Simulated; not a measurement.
# CHN with CH₆Si: structure and interaction energy, part 2 of 4

Gaussian basis. Earlier steps stand in the parts before.

### Step 6. PBE0-D4/def2-TZVPPD

Input file ab/in.yaml:

```yaml
crystal:
  periodic: [false, false, false]
  atoms:
    - {symbol: C, position_ang: [-0.177689, 0.314505, -2.701996]}
    - {symbol: N, position_ang: [0.683668, -0.428750, -2.567337]}
    - {symbol: H, position_ang: [-0.981798, 1.008186, -2.823369]}
    - {symbol: C, position_ang: [0.811965, -0.753252, 1.083014]}
    - {symbol: Si, position_ang: [-0.604655, 0.454278, 0.950898]}
    - {symbol: H, position_ang: [0.491445, -1.670906, 1.581169]}
    - {symbol: H, position_ang: [1.633557, -0.322465, 1.659548]}
    - {symbol: H, position_ang: [1.185434, -1.011886, 0.090141]}
    - {symbol: H, position_ang: [-1.731142, -0.121524, 0.163565]}
    - {symbol: H, position_ang: [-0.179827, 1.710035, 0.270378]}
    - {symbol: H, position_ang: [-1.130854, 0.821678, 2.294090]}
basis:
  gaussian: {orbitals: "def2-TZVPPD.json"}
hamiltonian: {xc: pbe0, dispersion: d4}
output: {orbitals: {seedname: orbitals}}
```

Input file a/in.yaml:

```yaml
crystal:
  periodic: [false, false, false]
  atoms:
    - {symbol: C, position_ang: [-0.177689, 0.314505, -2.701996]}
    - {symbol: N, position_ang: [0.683668, -0.428750, -2.567337]}
    - {symbol: H, position_ang: [-0.981798, 1.008186, -2.823369]}
basis:
  gaussian:
    orbitals: "def2-TZVPPD.json"
    ghost_atoms:
      - {symbol: C, position_ang: [0.811965, -0.753252, 1.083014]}
      - {symbol: Si, position_ang: [-0.604655, 0.454278, 0.950898]}
      - {symbol: H, position_ang: [0.491445, -1.670906, 1.581169]}
      - {symbol: H, position_ang: [1.633557, -0.322465, 1.659548]}
      - {symbol: H, position_ang: [1.185434, -1.011886, 0.090141]}
      - {symbol: H, position_ang: [-1.731142, -0.121524, 0.163565]}
      - {symbol: H, position_ang: [-0.179827, 1.710035, 0.270378]}
      - {symbol: H, position_ang: [-1.130854, 0.821678, 2.294090]}
hamiltonian: {xc: pbe0, dispersion: d4}
```

Input file b/in.yaml:

```yaml
crystal:
  periodic: [false, false, false]
  atoms:
    - {symbol: C, position_ang: [0.811965, -0.753252, 1.083014]}
    - {symbol: Si, position_ang: [-0.604655, 0.454278, 0.950898]}
    - {symbol: H, position_ang: [0.491445, -1.670906, 1.581169]}
    - {symbol: H, position_ang: [1.633557, -0.322465, 1.659548]}
    - {symbol: H, position_ang: [1.185434, -1.011886, 0.090141]}
    - {symbol: H, position_ang: [-1.731142, -0.121524, 0.163565]}
    - {symbol: H, position_ang: [-0.179827, 1.710035, 0.270378]}
    - {symbol: H, position_ang: [-1.130854, 0.821678, 2.294090]}
basis:
  gaussian:
    orbitals: "def2-TZVPPD.json"
    ghost_atoms:
      - {symbol: C, position_ang: [-0.177689, 0.314505, -2.701996]}
      - {symbol: N, position_ang: [0.683668, -0.428750, -2.567337]}
      - {symbol: H, position_ang: [-0.981798, 1.008186, -2.823369]}
hamiltonian: {xc: pbe0, dispersion: d4}
```

The same command starts each run, in its folder.

Command:

```
$ dft run in.yaml --threads 4 --pin off --events-out ev --progress --plain --max-ram 9574MiB
```

Output in ab, shortened:

```text
Functional definition: PBE0
  name "PBE0"
  cite "Adamo & Barone, J. Chem. Phys. 110, 6158 (1999) doi:10.1063/1.478522"
  cite "Perdew, Burke & Ernzerhof, Phys. Rev. Lett. 77, 3865 (1996) doi:10.1103/PhysRevLett.77.3865"
  parent pbe
[...]
1262 factors; their error is unknown
[...]
mean field -11548.49477633 eV, -424.3993551793 hartree, gradient 5.9e-5 eV, S^2 0.000000; 0 other end points of the search recorded, 0 dependent functions left out
reference -11548.49481447 eV, -424.3993565810 hartree; 20, 20 occupied and 258, 258 virtual orbitals, 1262 factors
Total energy: -11548.63832789 eV, -424.4046306017 hartree
```

Output in a, shortened:

```text
[... 5 set-up lines as earlier in the session ...]
[...]
1182 factors; their error is unknown
[...]
mean field -2540.07548009 eV, -93.3460521683 hartree, gradient 5.8e-5 eV, S^2 0.000000; 0 other end points of the search recorded, 0 dependent functions left out
reference -2540.07550534 eV, -93.3460530962 hartree; 7, 7 occupied and 271, 271 virtual orbitals, 1182 factors
Total energy: -2540.09052200 eV, -93.3466049484 hartree
```

Output in b, shortened:

```text
[... 5 set-up lines as earlier in the session ...]
[...]
1235 factors; their error is unknown
[...]
mean field -9008.37625156 eV, -331.0517211482 hartree, gradient 7.1e-5 eV, S^2 0.000000; 0 other end points of the search recorded, 0 dependent functions left out
reference -9008.37628415 eV, -331.0517223458 hartree; 13, 13 occupied and 265, 265 virtual orbitals, 1235 factors
Total energy: -9008.46058498 eV, -331.0548203441 hartree
```

Times: 1.2 s (ab), 0.85 s (a), 0.85 s (b) on 4 threads of AMD EPYC 9R45, shared host; peak memory 0.63 GiB.

E(ab) − E(a) − E(b) = -87 meV.

Fields of ab:

The fields below are evaluated on a grid from the run's orbitals.

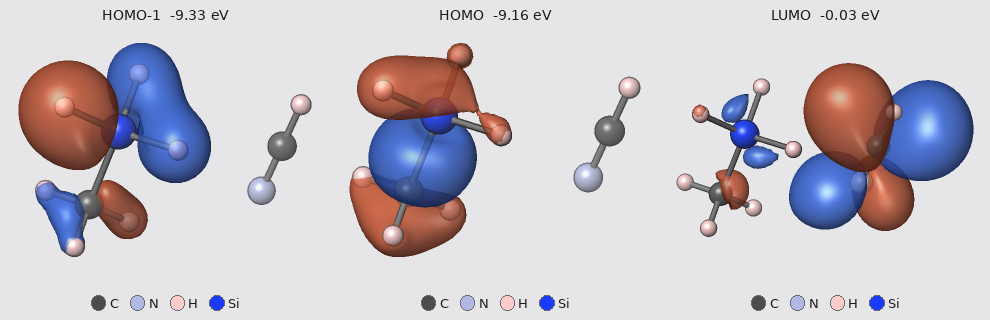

Frontier orbitals at PBE0-D4/def2-TZVPPD; each surface holds 70 % of the orbital's density, blue and red mark the sign.

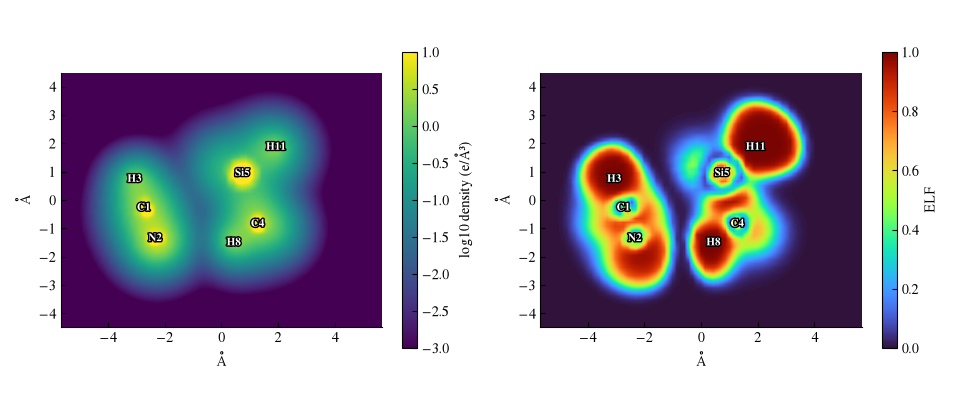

Density (left) and ELF (right) in a plane through or near 7 of the atoms.

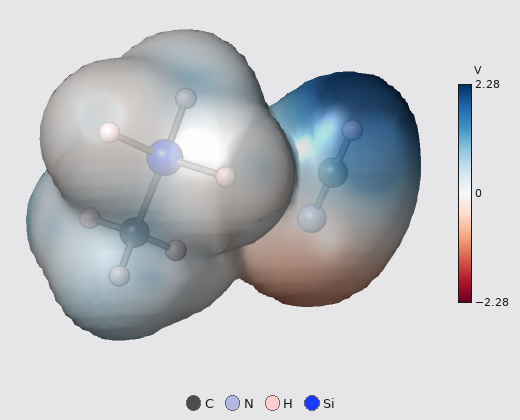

The potential that a unit positive charge feels on the 0.002 e/bohr³ surface, from -1.28 V near N2 to 2.28 V near H3.

### Step 7. B3LYP-D4/def2-TZVPPD

ab/in.yaml: that of step 6 with these lines changed.

```diff
@@ -16,3 +16,2 @@
   gaussian: {orbitals: "def2-TZVPPD.json"}
-hamiltonian: {xc: pbe0, dispersion: d4}
-output: {orbitals: {seedname: orbitals}}
+hamiltonian: {xc: {name: B3LYP}, dispersion: d4}
```

a/in.yaml: that of step 6 with these lines changed.

```diff
@@ -18,2 +18,2 @@
       - {symbol: H, position_ang: [-1.130854, 0.821678, 2.294090]}
-hamiltonian: {xc: pbe0, dispersion: d4}
+hamiltonian: {xc: {name: B3LYP}, dispersion: d4}
```

b/in.yaml: that of step 6 with these lines changed.

```diff
@@ -18,2 +18,2 @@
       - {symbol: H, position_ang: [-0.981798, 1.008186, -2.823369]}
-hamiltonian: {xc: pbe0, dispersion: d4}
+hamiltonian: {xc: {name: B3LYP}, dispersion: d4}
```

Each run has its own folder and the same command.

Command:

```
$ dft run in.yaml --threads 4 --pin off --events-out ev --progress --plain --max-ram 9574MiB
```

Log of ab, shortened:

```text
Functional definition: B3LYP
  name "B3LYP"
  cite "Stephens, Devlin, Chabalowski & Frisch, J. Phys. Chem. 98, 11623 (1994) doi:10.1021/j100096a001"
  cite "Becke, Phys. Rev. A 38, 3098 (1988) doi:10.1103/PhysRevA.38.3098"
  cite "Lee, Yang & Parr, Phys. Rev. B 37, 785 (1988) doi:10.1103/PhysRevB.37.785"
  cite "Vosko, Wilk & Nusair, Can. J. Phys. 58, 1200 (1980) doi:10.1139/p80-159"
[...]
1255 factors; their error is unknown
[...]
mean field -11557.42430083 eV, -424.7275091519 hartree, gradient 2.5e-5 eV, S^2 0.000000; 0 other end points of the search recorded, 0 dependent functions left out
reference -11557.42461011 eV, -424.7275205176 hartree; 20, 20 occupied and 258, 258 virtual orbitals, 1255 factors
Total energy: -11557.68850890 eV, -424.7372186193 hartree
```

a printed, shortened:

```text
[... 6 set-up lines as earlier in the session ...]
[...]
1182 factors; their error is unknown
[...]
mean field -2543.31244673 eV, -93.4650084981 hartree, gradient 4.5e-5 eV, S^2 0.000000; 0 other end points of the search recorded, 0 dependent functions left out
reference -2543.31264188 eV, -93.4650156700 hartree; 7, 7 occupied and 271, 271 virtual orbitals, 1182 factors
Total energy: -2543.34266328 eV, -93.4661189358 hartree
```

b printed, shortened:

```text
[... 6 set-up lines as earlier in the session ...]
[...]
1228 factors; their error is unknown
[...]
mean field -9014.10306005 eV, -331.2621774783 hartree, gradient 3.4e-5 eV, S^2 0.000000; 0 other end points of the search recorded, 0 dependent functions left out
reference -9014.10332028 eV, -331.2621870417 hartree; 13, 13 occupied and 265, 265 virtual orbitals, 1228 factors
Total energy: -9014.26774535 eV, -331.2682295515 hartree
```

Times: 1.3 s (ab), 0.95 s (a), 1 s (b) on 4 threads of AMD EPYC 9R45, shared host.

E(ab) − E(a) − E(b) = -78 meV.

### Step 8. wB97X-V/def2-TZVPPD

Each input of step 7 (ab, a, b) changes in the same lines:

```diff
-hamiltonian: {xc: {name: B3LYP}, dispersion: d4}
+hamiltonian: {xc: {name: wB97X-V}}
```

Each run has its own folder and the same command.

Command:

```
$ dft run in.yaml --threads 4 --pin off --events-out ev --progress --plain --max-ram 9574MiB
```

Output in ab, shortened:

```text
Functional definition: wB97X-V
  name "wB97X-V"
  cite "Mardirossian & Head-Gordon, Phys. Chem. Chem. Phys. 16, 9904 (2014) doi:10.1039/C3CP54374A"
  cite "Becke, J. Chem. Phys. 107, 8554 (1997) doi:10.1063/1.475007"
  cite "Vydrov & Van Voorhis, J. Chem. Phys. 133, 244103 (2010) doi:10.1063/1.3521275"
[...]
      + integral(e_c_pw_opposite_spin*poly(b97_u_opposite, cos0, cos1)) + vv10(b, c)
1255 factors; their error is unknown
385 factors; integrals over basis functions are off by at most 1.6e-5 eV
[...]
mean field -11554.12628256 eV, -424.6063092160 hartree, gradient 2.0e-5 eV, S^2 0.000000; 0 other end points of the search recorded, 0 dependent functions left out
reference -11554.12628008 eV, -424.6063091249 hartree; 20, 20 occupied and 258, 258 virtual orbitals, 1255 factors
Total energy: -11554.12628008 eV, -424.6063091249 hartree
```

a printed, shortened:

```text
[... 5 set-up lines as earlier in the session ...]
[...]
      + integral(e_c_pw_opposite_spin*poly(b97_u_opposite, cos0, cos1)) + vv10(b, c)
1182 factors; their error is unknown
374 factors; integrals over basis functions are off by at most 3.4e-5 eV
[...]
mean field -2542.36555253 eV, -93.4302107784 hartree, gradient 5.8e-5 eV, S^2 0.000000; 0 other end points of the search recorded, 0 dependent functions left out
reference -2542.36555093 eV, -93.4302107196 hartree; 7, 7 occupied and 271, 271 virtual orbitals, 1182 factors
Total energy: -2542.36555093 eV, -93.4302107196 hartree
```

Log of b, shortened:

```text
[... 5 set-up lines as earlier in the session ...]
[...]
      + integral(e_c_pw_opposite_spin*poly(b97_u_opposite, cos0, cos1)) + vv10(b, c)
1228 factors; their error is unknown
381 factors; integrals over basis functions are off by at most 3.6e-5 eV
[...]
mean field -9011.67475802 eV, -331.1729390247 hartree, gradient 7.4e-6 eV, S^2 0.000000; 0 other end points of the search recorded, 0 dependent functions left out
reference -9011.67475586 eV, -331.1729389453 hartree; 13, 13 occupied and 265, 265 virtual orbitals, 1228 factors
Total energy: -9011.67475586 eV, -331.1729389453 hartree
```

Wall times: 2.9 s (ab), 2.1 s (a), 2.6 s (b) on 4 threads of AMD EPYC 9R45, shared host; peak memory 0.73 GiB.

E(ab) − E(a) − E(b) = -86 meV.

### Step 9. wB97M-V/def2-TZVPPD

The same edit goes into each in.yaml of step 8 (ab, a, b):

```diff
-hamiltonian: {xc: {name: wB97X-V}}
+hamiltonian: {xc: {name: wB97M-V}}
```

Each run has its own folder and the same command.

Command:

```
$ dft run in.yaml --threads 4 --pin off --events-out ev --progress --plain --max-ram 9574MiB
```

ab printed, shortened:

```text
Functional definition: wB97M-V
  name "wB97M-V"
  cite "Mardirossian & Head-Gordon, J. Chem. Phys. 144, 214110 (2016) doi:10.1063/1.4952647"
[... 2 set-up lines as earlier in the session ...]
  # Of w^i u^j: cxij and so on, Table III.
[...]
  gx(w, u) = 1 - cx + cx01*u + cx10*w
[...]
      + integral(e_c_pw_mod_opposite_spin*gos(b97_w_opposite, b97_u_opposite)) + vv10(b, c)
1250 factors; their error is unknown
385 factors; integrals over basis functions are off by at most 1.6e-5 eV
[...]
mean field -11554.05358006 eV, -424.6036374485 hartree, gradient 2.3e-5 eV, S^2 0.000000; 0 other end points of the search recorded, 0 dependent functions left out
reference -11554.05364405 eV, -424.6036397999 hartree; 20, 20 occupied and 258, 258 virtual orbitals, 1250 factors
Total energy: -11554.05364405 eV, -424.6036397999 hartree
```

a printed, shortened:

```text
[... 5 set-up lines as earlier in the session ...]
  # Of w^i u^j: cxij and so on, Table III.
[...]
  gx(w, u) = 1 - cx + cx01*u + cx10*w
[...]
      + integral(e_c_pw_mod_opposite_spin*gos(b97_w_opposite, b97_u_opposite)) + vv10(b, c)
1182 factors; their error is unknown
374 factors; integrals over basis functions are off by at most 3.4e-5 eV
[...]
mean field -2542.44612703 eV, -93.4331718365 hartree, gradient 5.8e-5 eV, S^2 0.000000; 0 other end points of the search recorded, 0 dependent functions left out
reference -2542.44616856 eV, -93.4331733628 hartree; 7, 7 occupied and 271, 271 virtual orbitals, 1182 factors
Total energy: -2542.44616856 eV, -93.4331733628 hartree
```

Log of b, shortened:

```text
[... 5 set-up lines as earlier in the session ...]
  # Of w^i u^j: cxij and so on, Table III.
[...]
  gx(w, u) = 1 - cx + cx01*u + cx10*w
[...]
      + integral(e_c_pw_mod_opposite_spin*gos(b97_w_opposite, b97_u_opposite)) + vv10(b, c)
1223 factors; their error is unknown
381 factors; integrals over basis functions are off by at most 3.6e-5 eV
[...]
mean field -9011.52274431 eV, -331.1673526237 hartree, gradient 1.2e-5 eV, S^2 0.000000; 0 other end points of the search recorded, 0 dependent functions left out
reference -9011.52280123 eV, -331.1673547157 hartree; 13, 13 occupied and 265, 265 virtual orbitals, 1223 factors
Total energy: -9011.52280123 eV, -331.1673547157 hartree
```

They took 2.9 s (ab), 2.2 s (a), 2.6 s (b) on 4 threads of AMD EPYC 9R45, shared host; peak memory 0.75 GiB.

E(ab) − E(a) − E(b) = -85 meV.

### Step 10. B2PLYP/def2-TZVPPD

The same edit goes into each in.yaml of step 9 (ab, a, b):

```diff
-hamiltonian: {xc: {name: wB97M-V}}
+hamiltonian: {xc: {name: B2PLYP}}
```

One command serves all of them, each in its own folder.

Command:

```
$ dft run in.yaml --threads 4 --pin off --events-out ev --progress --plain --max-ram 9574MiB
```

ab printed, shortened:

```text
Functional definition: B2PLYP
  name "B2PLYP"
  cite "Grimme, J. Chem. Phys. 124, 034108 (2006) doi:10.1063/1.2148954"
[... 2 set-up lines as earlier in the session ...]
[...]
1578 factors; integrals over basis functions are off by at most 8.5e-4 eV
[...]
mean field -11544.12177910 eV, -424.2386504953 hartree, gradient 1.4e-6 eV, S^2 0.000000; 0 other end points of the search recorded, 0 dependent functions left out
8 core orbitals not correlated: weight in the atoms' cores, before any rotation towards them, 1.000 or more for the frozen orbitals, at most 0.000 for the correlated occupied ones
reference -11544.12197032 eV, -424.2386575225 hartree; 12, 12 occupied and 258, 258 virtual orbitals, 1578 factors
second order -22.31295669 eV of doubles, -0.00000000 eV of singles
Total energy: -11550.14646863 eV, -424.4600537517 hartree
```

Log of a, shortened:

```text
[... 5 set-up lines as earlier in the session ...]
[...]
1579 factors; integrals over basis functions are off by at most 8.5e-4 eV
[...]
mean field -2538.22835706 eV, -93.2781716488 hartree, gradient 6.0e-6 eV, S^2 0.000000; 0 other end points of the search recorded, 0 dependent functions left out
2 core orbitals not correlated: weight in the atoms' cores, before any rotation towards them, 1.000 or more for the frozen orbitals, at most 0.000 for the correlated occupied ones
reference -2538.22847744 eV, -93.2781760728 hartree; 5, 5 occupied and 271, 271 virtual orbitals, 1579 factors
second order -11.65705698 eV of doubles, -0.00000000 eV of singles
Total energy: -2541.37588282 eV, -93.3938410873 hartree
```

Log of b, shortened:

```text
[... 5 set-up lines as earlier in the session ...]
[...]
1579 factors; integrals over basis functions are off by at most 8.6e-4 eV
[...]
mean field -9005.88384876 eV, -330.9601270348 hartree, gradient 7.6e-6 eV, S^2 0.000000; 0 other end points of the search recorded, 0 dependent functions left out
6 core orbitals not correlated: weight in the atoms' cores, before any rotation towards them, 1.000 or more for the frozen orbitals, at most 0.000 for the correlated occupied ones
reference -9005.88400858 eV, -330.9601329080 hartree; 7, 7 occupied and 265, 265 virtual orbitals, 1579 factors
second order -10.55059698 eV of doubles, -0.00000000 eV of singles
Total energy: -9008.73266977 eV, -331.0648192757 hartree
```

They took 2.5 s (ab), 1.8 s (a), 1.9 s (b) on 4 threads of AMD EPYC 9R45, shared host; peak memory 0.8 GiB.

Interaction energy, ab − a − b: -38 meV.

### Step 11. BLYP-D4/def2-TZVPPD

The same edit goes into each in.yaml of step 10 (ab, a, b):

```diff
-hamiltonian: {xc: {name: B2PLYP}}
+hamiltonian: {xc: {name: BLYP}, dispersion: d4}
```

Each run has its own folder and the same command.

Command:

```
$ dft run in.yaml --threads 4 --pin off --events-out ev --progress --plain --max-ram 9574MiB
```

ab printed, shortened:

```text
Functional definition: BLYP
  name "BLYP"
[... 2 set-up lines as earlier in the session ...]
[...]
1245 factors; their error is unknown
[...]
mean field -11554.94906153 eV, -424.6365457856 hartree, gradient 6.9e-5 eV, S^2 0.000000; 0 other end points of the search recorded, 0 dependent functions left out
reference -11554.94948145 eV, -424.6365612173 hartree; 20, 20 occupied and 258, 258 virtual orbitals, 1245 factors
Total energy: -11555.30698704 eV, -424.6496993053 hartree
```

Output in a, shortened:

```text
[... 4 set-up lines as earlier in the session ...]
[...]
1182 factors; their error is unknown
[...]
mean field -2542.73864766 eV, -93.4439217713 hartree, gradient 5.0e-5 eV, S^2 0.000000; 0 other end points of the search recorded, 0 dependent functions left out
reference -2542.73891146 eV, -93.4439314657 hartree; 7, 7 occupied and 271, 271 virtual orbitals, 1182 factors
Total energy: -2542.78284088 eV, -93.4455458422 hartree
```

b printed, shortened:

```text
[... 4 set-up lines as earlier in the session ...]
[...]
1218 factors; their error is unknown
[...]
mean field -9012.22394821 eV, -331.1931213920 hartree, gradient 3.1e-5 eV, S^2 0.000000; 0 other end points of the search recorded, 0 dependent functions left out
reference -9012.22430686 eV, -331.1931345720 hartree; 13, 13 occupied and 265, 265 virtual orbitals, 1218 factors
Total energy: -9012.45538238 eV, -331.2016264407 hartree
```

Wall times: 1 s (ab), 0.8 s (a), 0.9 s (b) on 4 threads of AMD EPYC 9R45, shared host.

E(ab) − E(a) − E(b) = -69 meV.

### Step 12. revPBE-D4/def2-TZVPPD

The same edit goes into each in.yaml of step 11 (ab, a, b):

```diff
-hamiltonian: {xc: {name: BLYP}, dispersion: d4}
+hamiltonian: {xc: {name: revPBE}, dispersion: d4}
```

Each run has its own folder and the same command.

Command:

```
$ dft run in.yaml --threads 4 --pin off --events-out ev --progress --plain --max-ram 9574MiB
```

Output in ab, shortened:

```text
Functional definition: revPBE
  name "revPBE"
  cite "Zhang & Yang, Phys. Rev. Lett. 80, 890 (1998) doi:10.1103/PhysRevLett.80.890"
[... 1 set-up line as earlier in the session ...]
[...]
1245 factors; their error is unknown
[...]
mean field -11553.81604690 eV, -424.5949082657 hartree, gradient 7.6e-5 eV, S^2 0.000000; 0 other end points of the search recorded, 0 dependent functions left out
reference -11553.81611376 eV, -424.5949107229 hartree; 20, 20 occupied and 258, 258 virtual orbitals, 1245 factors
Total energy: -11554.31640445 eV, -424.6132960666 hartree
```

Log of a, shortened:

```text
[... 4 set-up lines as earlier in the session ...]
[...]
1182 factors; their error is unknown
[...]
mean field -2542.61759951 eV, -93.4394733338 hartree, gradient 5.0e-5 eV, S^2 0.000000; 0 other end points of the search recorded, 0 dependent functions left out
reference -2542.61764292 eV, -93.4394749291 hartree; 7, 7 occupied and 271, 271 virtual orbitals, 1182 factors
Total energy: -2542.69225491 eV, -93.4422168692 hartree
```

Output in b, shortened:

```text
[... 4 set-up lines as earlier in the session ...]
[...]
1218 factors; their error is unknown
[...]
mean field -9011.20996235 eV, -331.1558580987 hartree, gradient 3.5e-5 eV, S^2 0.000000; 0 other end points of the search recorded, 0 dependent functions left out
reference -9011.21002079 eV, -331.1558602464 hartree; 13, 13 occupied and 265, 265 virtual orbitals, 1218 factors
Total energy: -9011.55672182 eV, -331.1686012744 hartree
```

They took 0.9 s (ab), 0.7 s (a), 0.85 s (b) on 4 threads of AMD EPYC 9R45, shared host.

Interaction energy, ab − a − b: -67 meV.

### Step 13. B97M-V/def2-TZVPPD

The same edit goes into each in.yaml of step 12 (ab, a, b):

```diff
-hamiltonian: {xc: {name: revPBE}, dispersion: d4}
+hamiltonian: {xc: {name: B97M-V}}
```

Each run has its own folder and the same command.

Command:

```
$ dft run in.yaml --threads 4 --pin off --events-out ev --progress --plain --max-ram 9574MiB
```

ab printed, shortened:

```text
Functional definition: B97M-V
  name "B97M-V"
  cite "Mardirossian & Head-Gordon, J. Chem. Phys. 142, 074111 (2015) doi:10.1063/1.4907719"
[... 2 set-up lines as earlier in the session ...]
  # Of w^i u^j: cxij and so on, Table III.
[...]
  gx(w, u) = cx00 + cx01*u + cx02*u^2 + (cx10 + cx11*u)*w
[...]
  gos(w, u) = cos00 + cos01*u + cos03*u^3 + cos10*w + cos32*w^3*u^2
[...]
      + integral(e_c_pw_mod_opposite_spin*gos(b97_w_opposite, b97_u_opposite)) + vv10(b, c)
1245 factors; their error is unknown
[...]
mean field -11554.27839614 eV, -424.6118992869 hartree, gradient 3.7e-5 eV, S^2 0.000000; 0 other end points of the search recorded, 0 dependent functions left out
reference -11554.27847094 eV, -424.6119020357 hartree; 20, 20 occupied and 258, 258 virtual orbitals, 1245 factors
Total energy: -11554.27847094 eV, -424.6119020357 hartree
```

a printed, shortened:

```text
[... 5 set-up lines as earlier in the session ...]
  # Of w^i u^j: cxij and so on, Table III.
[...]
  gx(w, u) = cx00 + cx01*u + cx02*u^2 + (cx10 + cx11*u)*w
[...]
  gos(w, u) = cos00 + cos01*u + cos03*u^3 + cos10*w + cos32*w^3*u^2
[...]
      + integral(e_c_pw_mod_opposite_spin*gos(b97_w_opposite, b97_u_opposite)) + vv10(b, c)
1182 factors; their error is unknown
[...]
mean field -2542.94301252 eV, -93.4514320413 hartree, gradient 7.8e-6 eV, S^2 0.000000; 0 other end points of the search recorded, 0 dependent functions left out
reference -2542.94306080 eV, -93.4514338156 hartree; 7, 7 occupied and 271, 271 virtual orbitals, 1182 factors
Total energy: -2542.94306080 eV, -93.4514338156 hartree
```

Output in b, shortened:

```text
[... 5 set-up lines as earlier in the session ...]
  # Of w^i u^j: cxij and so on, Table III.
[...]
  gx(w, u) = cx00 + cx01*u + cx02*u^2 + (cx10 + cx11*u)*w
[...]
  gos(w, u) = cos00 + cos01*u + cos03*u^3 + cos10*w + cos32*w^3*u^2
[...]
      + integral(e_c_pw_mod_opposite_spin*gos(b97_w_opposite, b97_u_opposite)) + vv10(b, c)
1218 factors; their error is unknown
[...]
mean field -9011.24546052 eV, -331.1571626326 hartree, gradient 4.1e-5 eV, S^2 0.000000; 0 other end points of the search recorded, 0 dependent functions left out
reference -9011.24552667 eV, -331.1571650635 hartree; 13, 13 occupied and 265, 265 virtual orbitals, 1218 factors
Total energy: -9011.24552667 eV, -331.1571650635 hartree
```

Times: 2.8 s (ab), 1.8 s (a), 2.5 s (b) on 4 threads of AMD EPYC 9R45, shared host.

E(ab) − E(a) − E(b) = -90 meV.

(Part 2 of 4 ends here.)
